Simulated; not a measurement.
# AsH+ (doublet): from Hartree-Fock to the top rungs at distance As1–H2 = 1.368 Å, cc-pVTZ

Aim: climb from Hartree-Fock through coupled cluster and multireference methods for AsH+ (doublet) at one geometry and basis, and see what each rung misses.

Computed with an electronic-structure code, Gaussian basis. Level: cc-pVTZ, core rule «outside noble gas», up to 14 orbitals frozen.

The runs, in order: UHF; CCSD(T) on ROHF; CCSD(T) on UHF; BCCD(T) on ROHF; CISD; CCSDT(Q) on ROHF; CCSDT(Q) on UHF; CASSCF and MRCISD+Q, 3 electrons in 3 orbitals; CASSCF and NEVPT2, 3 electrons in 3 orbitals; CASSCF and MRCISD+Q, 5 electrons in 5 orbitals; CASSCF and NEVPT2, 5 electrons in 5 orbitals; Full CI.

16 further runs of the same task are left out: 13 that didn't finish, 3 set aside as unsound or not needed.

**1. The geometry**

The geometry derives from a PBE0/def2-TZVP stationary point (not a proven minimum). One bond is set to the value named and the two fragments are kept rigid. No spin-orbit coupling is included. The filled d shell of As may be among the frozen orbitals whatever the setting's name suggests; the logs give the count.

2 atoms, charge 1, spin multiplicity 2.

Atoms are counted from 1 here; the program's logs count them from 0.

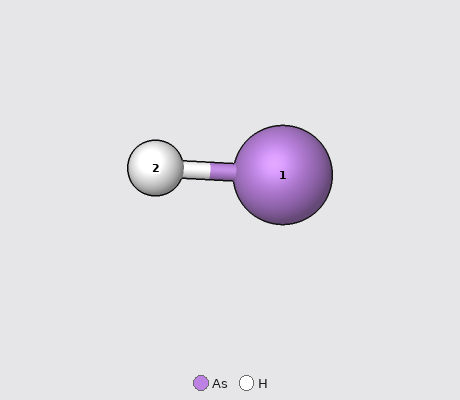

The geometry (arsenic purple, hydrogen white); atoms are numbered from 1 in the order of the file.

Coordinates:

```xyz
2
charge 1, multiplicity 2
As    0.0000    0.0000    0.0000
H     0.0000    0.0000    1.3680
```

In the tables R marks a restricted open-shell determinant and U an unrestricted one; 'pair' is the active space of 3 electrons in 3 orbitals; 'valence' is the active space of 5 electrons in 5 orbitals; energies count from the table's Hartree-Fock row.

**2. UHF**

The input, in.yaml:

```yaml
crystal:
  periodic: [false, false, false]
  atoms:
    - {symbol: As, position_ang: [0.000000, 0.000000, 0.000000]}
    - {symbol: H, position_ang: [0.000000, 0.000000, 1.368000]}
basis:
  gaussian: {orbitals: cc-pVTZ}
total_charge: 1
magnetization: {spin_polarized: true, initial_magnetization: 1}
hamiltonian: {xc: hf}
output: {orbitals: {seedname: orbitals}}
```

Command:

```bash
$ dft run in.yaml --threads 1 --pin off --events-out ev --progress --plain --max-ram 2393MiB
```

Log:

```text
Functional definition: HF
  name "HF"
  cite "Fock, Z. Phys. 61, 126 (1930) doi:10.1007/BF01340294"
  parent pbe
  exchange = exact_x
  correlation = 0
360 factors; integrals over basis functions are off by at most 6.3e-4 eV
mean field evaluation 1: about -60802.3504 eV, gradient 7.0e0 eV
mean field evaluation 2: about -60802.3521 eV, gradient 7.0e0 eV
mean field evaluation 4: about -60802.6906 eV, gradient 8.9e-1 eV
mean field evaluation 8: about -60802.6979 eV, gradient 8.9e-4 eV
mean field evaluation 16: about -60802.1976 eV, gradient 2.6e0 eV
mean field evaluation 32: about -60795.6081 eV, gradient 1.4e1 eV
mean field -60802.69790659 eV, -2234.4579345185 hartree, gradient 7.6e-6 eV, S^2 0.762223; 0 other end points of the search recorded, 0 dependent functions left out
reference -60802.69790659 eV, -2234.4579345185 hartree; 17, 16 occupied and 40, 41 virtual orbitals, 360 factors
Total energy: -60802.69790659 eV, -2234.4579345185 hartree
```

It took 0.51 s on 1 thread of Arm Neoverse V2, shared host.

From the report: ⟨S²⟩ of the determinant 0.762 (pure doublet: 0.75).

**3. CCSD(T) on ROHF**

The input, in.yaml:

```yaml
crystal:
  periodic: [false, false, false]
  atoms:
    - {symbol: As, position_ang: [0.000000, 0.000000, 0.000000]}
    - {symbol: H, position_ang: [0.000000, 0.000000, 1.368000]}
basis:
  gaussian: {orbitals: cc-pVTZ}
total_charge: 1
magnetization: {spin_polarized: false, initial_magnetization: 1}
correlation: {method: ccsd_t, electrons: outside_noble_gas}
output: {forces: true}
```

The command is unchanged.

Log, shortened:

```text
Functional definition: HF
  name "HF"
  cite "Fock, Z. Phys. 61, 126 (1930) doi:10.1007/BF01340294"
  parent pbe
[...]
360 factors; integrals over basis functions are off by at most 6.3e-4 eV
[...]
mean field -60802.57386271 eV, -2234.4533759899 hartree, gradient 2.4e-6 eV, S^2 0.750000; 3 other end points of the search recorded, 0 dependent functions left out
[...]
14 core orbitals not correlated: weight in the atoms' cores, before any rotation towards them, 1.000 or more for the frozen orbitals, at most 0.000 for the correlated occupied ones
reference -60802.57386271 eV, -2234.4533759899 hartree; 3, 2 occupied and 40, 41 virtual orbitals, 360 factors
second order -2.24405131 eV of doubles, -0.07243068 eV of singles
cycle   1  -2.71391292 eV  change   -4.0e-1 eV  update   4.9e-2
[...]
cycle  10  -2.87823812 eV  change   -1.2e-6 eV  update   1.0e-6
perturbative correction -0.06642144 eV, -0.0024409430 hartree
[...]
Total energy: -60805.51852228 eV, -2234.5615902330 hartree
Atom 0 at     0.000000     0.000000     0.000000 Å, force     0.000000    -0.000000    -4.367958 eV/Å
Atom 1 at     0.000000     0.000000     1.368000 Å, force    -0.000000     0.000000     4.367958 eV/Å
Dipole moment:    -0.000000     0.000000     0.160170 e Å
```

Wall time 2.1 s (1 thread of Arm Neoverse V2, shared host).

From the report: correlation -2.9447 eV; T1 0.018; largest double amplitude 0.07.

**4. CCSD(T) on UHF**

Changes to in.yaml since step 3:

```diff
@@ -8,3 +8,3 @@
 total_charge: 1
-magnetization: {spin_polarized: false, initial_magnetization: 1}
+magnetization: {spin_polarized: true, initial_magnetization: 1}
 correlation: {method: ccsd_t, electrons: outside_noble_gas}
```

The command is unchanged.

Log, shortened:

```text
Functional definition: HF
  name "HF"
  cite "Fock, Z. Phys. 61, 126 (1930) doi:10.1007/BF01340294"
  parent pbe
[...]
360 factors; integrals over basis functions are off by at most 6.3e-4 eV
[...]
mean field -60802.69790659 eV, -2234.4579345185 hartree, gradient 2.2e-6 eV, S^2 0.762223; 7 other end points of the search recorded, 0 dependent functions left out
determinant -60802.69790659 eV, -2234.4579345185 hartree, with singles and doubles -60805.51321269 eV, -2234.5613951091 hartree
determinant -60800.13478776 eV, -2234.3637416388 hartree, with singles and doubles -60802.84122365 eV, -2234.4632013230 hartree
determinant -60800.11670644 eV, -2234.3630771623 hartree, with singles and doubles -60802.71522764 eV, -2234.4585710552 hartree
14 core orbitals not correlated: weight in the atoms' cores, before any rotation towards them, 1.000 or more for the frozen orbitals, at most 0.000 for the correlated occupied ones
reference -60802.69790659 eV, -2234.4579345185 hartree; 3, 2 occupied and 40, 41 virtual orbitals, 360 factors
second order -2.18242464 eV of doubles, -0.00000000 eV of singles
cycle   1  -2.75625334 eV  change   -2.0e-1 eV  update   1.6e-2
[...]
cycle  11  -2.76168774 eV  change   -2.9e-8 eV  update   5.5e-8
perturbative correction -0.06313339 eV, -0.0023201094 hartree
[...]
Total energy: -60805.52272772 eV, -2234.5617447803 hartree
Atom 0 at     0.000000     0.000000     0.000000 Å, force    -0.000000     0.000000    -4.367632 eV/Å
Atom 1 at     0.000000     0.000000     1.368000 Å, force     0.000000     0.000000     4.367632 eV/Å
Dipole moment:     0.000000     0.000000     0.160213 e Å
```

It took 2.7 s on 1 thread of Arm Neoverse V2, shared host.

From the report: ⟨S²⟩ of the determinant 0.762 (pure doublet: 0.75); correlation -2.8248 eV; T1 0.012; largest double amplitude 0.07.

**5. BCCD(T) on ROHF**

The input, in.yaml:

```yaml
crystal:
  periodic: [false, false, false]
  atoms:
    - {symbol: As, position_ang: [0.000000, 0.000000, 0.000000]}
    - {symbol: H, position_ang: [0.000000, 0.000000, 1.368000]}
basis:
  gaussian: {orbitals: cc-pVTZ}
total_charge: 1
magnetization: {spin_polarized: false, initial_magnetization: 1}
correlation: {method: bccd_t, electrons: outside_noble_gas}
```

Same command.

Log, shortened:

```text
Functional definition: HF
  name "HF"
  cite "Fock, Z. Phys. 61, 126 (1930) doi:10.1007/BF01340294"
  parent pbe
[...]
360 factors; integrals over basis functions are off by at most 6.3e-4 eV
[...]
mean field -60802.57386271 eV, -2234.4533759899 hartree, gradient 2.4e-6 eV, S^2 0.750000; 3 other end points of the search recorded, 0 dependent functions left out
[...]
14 core orbitals not correlated: weight in the atoms' cores, before any rotation towards them, 1.000 or more for the frozen orbitals, at most 0.000 for the correlated occupied ones
reference -60802.57386271 eV, -2234.4533759899 hartree; 3, 2 occupied and 40, 41 virtual orbitals, 360 factors
second order -2.24405131 eV of doubles, -0.07243068 eV of singles
cycle   1  -2.72058450 eV  change   -4.0e-1 eV  update   4.9e-2
[...]
cycle   9  -2.87875500 eV  change    2.9e-6 eV  update   3.7e-6
perturbative correction -0.06568365 eV, -0.0024138295 hartree
Total energy: -60805.51830136 eV, -2234.5615821142 hartree
```

It took 1.3 s on 1 thread of Arm Neoverse V2, shared host.

From the report: correlation -2.9444 eV; largest double amplitude 0.07.

**6. CISD**

Changes to in.yaml since step 5:

```diff
@@ -9,2 +9,2 @@
 magnetization: {spin_polarized: false, initial_magnetization: 1}
-correlation: {method: bccd_t, electrons: outside_noble_gas}
+correlation: {active_space: {ras: {orbitals: [2, 1, 40], electrons: 5, max_holes: 2, max_particles: 2}, fixed_orbitals: true}}
```

The command is unchanged.

Log:

```text
Functional definition: HF
  name "HF"
  cite "Fock, Z. Phys. 61, 126 (1930) doi:10.1007/BF01340294"
  parent pbe
  exchange = exact_x
  correlation = 0
360 factors; integrals over basis functions are off by at most 6.3e-4 eV
mean field evaluation 1: about -60802.3330 eV, gradient 8.4e0 eV
mean field evaluation 2: about -60802.3346 eV, gradient 8.4e0 eV
mean field evaluation 4: about -60802.5720 eV, gradient 6.9e-1 eV
mean field evaluation 8: about -60802.5739 eV, gradient 1.4e-4 eV
mean field evaluation 16: about -60802.5739 eV, gradient 6.8e-7 eV
mean field evaluation 32: about -60802.5739 eV, gradient 2.4e-6 eV
mean field -60802.57386271 eV, -2234.4533759899 hartree, gradient 2.4e-6 eV, S^2 0.750000; 3 other end points of the search recorded, 0 dependent functions left out
reference -60802.57386271 eV, -2234.4533759899 hartree; 17, 16 occupied and 40, 41 virtual orbitals, 360 factors
state -60805.38655725 eV, -2234.5567406077 hartree
Total energy: -60805.38655725 eV, -2234.5567406077 hartree
```

Run time: 0.93 s. Hardware: 1 thread of Arm Neoverse V2, shared host.

From the report: 5,083 determinants.

**7. CCSDT(Q) on ROHF**

Changes to in.yaml since step 6:

```diff
@@ -9,2 +9,2 @@
 magnetization: {spin_polarized: false, initial_magnetization: 1}
-correlation: {active_space: {ras: {orbitals: [2, 1, 40], electrons: 5, max_holes: 2, max_particles: 2}, fixed_orbitals: true}}
+correlation: {method: ccsdt_q, electrons: outside_noble_gas}
```

Launched as before.

Log, shortened:

```text
Functional definition: HF
  name "HF"
  cite "Fock, Z. Phys. 61, 126 (1930) doi:10.1007/BF01340294"
  parent pbe
[...]
592 factors; integrals over basis functions are off by at most 2.6e-7 eV
[...]
mean field -60802.57387245 eV, -2234.4533763478 hartree, gradient 1.8e-6 eV, S^2 0.750000; 2 other end points of the search recorded, 0 dependent functions left out
[...]
14 core orbitals not correlated: weight in the atoms' cores, before any rotation towards them, 1.000 or more for the frozen orbitals, at most 0.000 for the correlated occupied ones
reference -60802.57387245 eV, -2234.4533763478 hartree; 3, 2 occupied and 40, 41 virtual orbitals, 592 factors
second order -2.24406623 eV of doubles, -0.07243098 eV of singles
cycle   1  -2.71391429 eV  change   -4.0e-1 eV  update   5.3e-2
[...]
cycle  12  -2.95916446 eV  change    2.3e-7 eV  update   4.0e-7
perturbative correction -0.00133403 eV, -0.0000490248 hartree
Total energy: -60805.53437094 eV, -2234.5621726606 hartree
```

Run time: 8.5 s. Hardware: 1 thread of Arm Neoverse V2, shared host.

From the report: correlation -2.9605 eV; T1 0.019; largest double amplitude 0.08.

**8. CCSDT(Q) on UHF**

Changes to in.yaml since step 7:

```diff
@@ -8,3 +8,3 @@
 total_charge: 1
-magnetization: {spin_polarized: false, initial_magnetization: 1}
+magnetization: {spin_polarized: true, initial_magnetization: 1}
 correlation: {method: ccsdt_q, electrons: outside_noble_gas}
```

Same command.

Log, shortened:

```text
Functional definition: HF
  name "HF"
  cite "Fock, Z. Phys. 61, 126 (1930) doi:10.1007/BF01340294"
  parent pbe
[...]
592 factors; integrals over basis functions are off by at most 2.6e-7 eV
[...]
mean field -60802.69791689 eV, -2234.4579348970 hartree, gradient 1.8e-6 eV, S^2 0.762223; 6 other end points of the search recorded, 0 dependent functions left out
determinant -60802.69791689 eV, -2234.4579348970 hartree, with singles and doubles -60805.51323696 eV, -2234.5613960011 hartree
determinant -60800.13479982 eV, -2234.3637420820 hartree, with singles and doubles -60802.84129604 eV, -2234.4632039833 hartree
determinant -60800.11671878 eV, -2234.3630776158 hartree, with singles and doubles -60802.71526432 eV, -2234.4585724030 hartree
14 core orbitals not correlated: weight in the atoms' cores, before any rotation towards them, 1.000 or more for the frozen orbitals, at most 0.000 for the correlated occupied ones
reference -60802.69791689 eV, -2234.4579348970 hartree; 3, 2 occupied and 40, 41 virtual orbitals, 592 factors
second order -2.18243878 eV of doubles, -0.00000000 eV of singles
cycle   1  -2.57990723 eV  change   -4.0e-1 eV  update   5.5e-2
[...]
cycle  12  -2.83946002 eV  change    1.0e-7 eV  update   4.7e-7
perturbative correction -0.00128249 eV, -0.0000471305 hartree
Total energy: -60805.53865940 eV, -2234.5623302586 hartree
```

Wall time 8.5 s (1 thread of Arm Neoverse V2, shared host).

From the report: ⟨S²⟩ of the determinant 0.762 (pure doublet: 0.75); correlation -2.8407 eV; T1 0.012; largest double amplitude 0.08.

(Continued in part 2 of 2.)
